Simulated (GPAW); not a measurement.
# Li: how losses change with momentum transfer

Lithium (Li) in the cubic space group Im3̄m, with a = 3.509 Å. GPAW computed the loss function with PBE in the random-phase approximation, with local fields, on 16 × 16 × 16 k-points and with Lorentzian lines of 0.20 eV full width. Each curve belongs to one momentum that the fast electron hands over, and is widened by a Gaussian of 0.8 eV, much as a spectrometer would do.

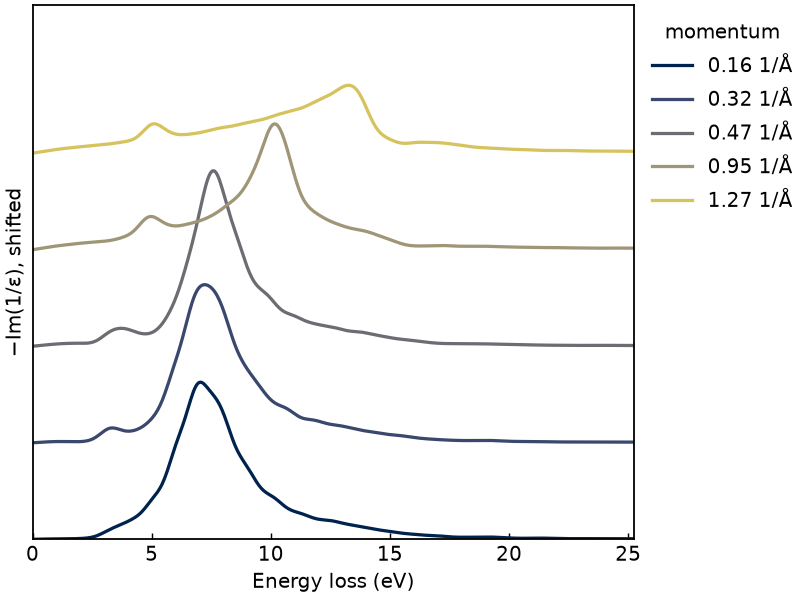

| momentum (1/Å) | highest point (eV) | its height |
| --- | --- | --- |
| 0.16 | 7.1 | 2.76 |
| 0.32 | 7.2 | 2.77 |
| 0.47 | 7.6 | 3.08 |
| 0.95 | 10.2 | 2.21 |
| 1.27 | 13.2 | 1.19 |

The highest point moves up with momentum, from 7.1 to 13.2 eV. Such a step can come from weight that passes from one maximum to another, rather than from one excitation that shifts. The momentum points along a face diagonal of the cube.

Small ripples in the curves can come from the mesh.

Measured cost of this study's runs, whether or not they are used above (GPAW, PBE, Li, 1 atom, cutoff 450 eV), all on 1 thread of Intel Xeon Platinum 8488C (Sapphire Rapids), shared host:

| run | k-mesh | local-field cutoff | wall time |
| --- | --- | --- | --- |
| SCF | 9×9×9 | – | 2 s |
| states at fixed density | 16×16×16 | – | 14 s |
| loss spectrum | 16×16×16 | 50 eV | 21 s |

Each time is that of one step. Some steps read the files of earlier runs, which need not all be listed here.
